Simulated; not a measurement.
System: TbZn.

The calculation's input:

```
crystal:
  lattice:
    - [3.612926434, 0.0, 0.0]
    - [0.0, 3.612926434, 0.0]
    - [0.0, 0.0, 3.612926434]
  atoms:
    - { symbol: Tb, position: [0.0, 0.0, 0.0], spin: 6.0 }
    - { symbol: Zn, position: [0.5, 0.5, 0.5] }
hamiltonian:
  xc: pbe
  pseudopotentials: { kind: paw }
magnetization:
  spin_polarized: true
kpoints:
  mp_grid: { grid: [8, 8, 8] }
scf:
  occupations: { method: fermi_dirac, width: 0.05 }
output:
  forces: true
  stress: true
  eigenvalues: true
  write_density: true
  write_potential: true
  elf: true
  volumetric_format: npy
```

Command:

```sh
dft run input.yaml --threads 2 --pin off --max-ram 5120MiB --backend cpu --events-out ev --progress --plain --runs-dir out
```

Below, planes, directions and counts refer to the conventional cell (a = 3.61 Å, b = 3.61 Å, c = 3.61 Å, α = 90.00°, β = 90.00°, γ = 90.00°).

Space group Pm-3m; the SCF solution may not be the lowest one; no Hubbard U on the f states and no spin–orbit coupling; the program warned that a lower state may break the symmetry and an open shell was started evenly filled; spin-polarised.

Theory: Kohn-Sham DFT of a periodic cell, PBE, built-in PAW.

### Predict the valence pseudo-density, electron localisation function and spin density between the atoms.

Tb–Zn (3.13 Å): ρ is about 0.14 e/Å³ halfway; the ELF is about 0.15 at the midpoint (no shared electron pair shows on this line).
The spin density sits on Tb: +5.9 μB in one cell of 2 atoms: parallel moments, as they must be, since the calculation's own cell holds one magnetic site. The cell of the calculation (2 atoms) carries 6.1 μB of net spin moment.

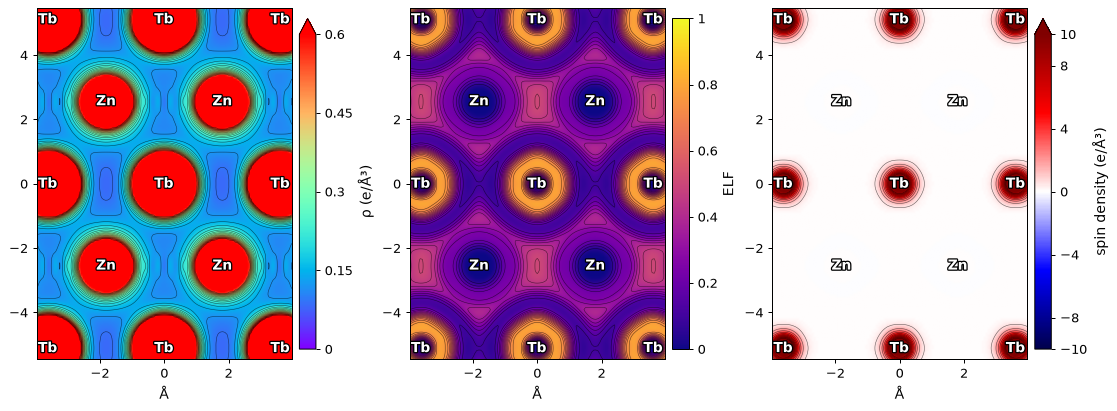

Computed valence pseudo-density, electron localisation function and spin density on the (101̄) plane of the conventional cell, in this order. 

The density is the valence pseudo-density of a PAW calculation; it isn't the true density close to the nuclei.

Timing: the PBE single point behind this (2 atoms in its input) took 36 s (wall time) on 2 threads of Intel Xeon at 2.7 GHz, with a peak memory of 0.46 GiB. The host was shared, and the program was a development build.
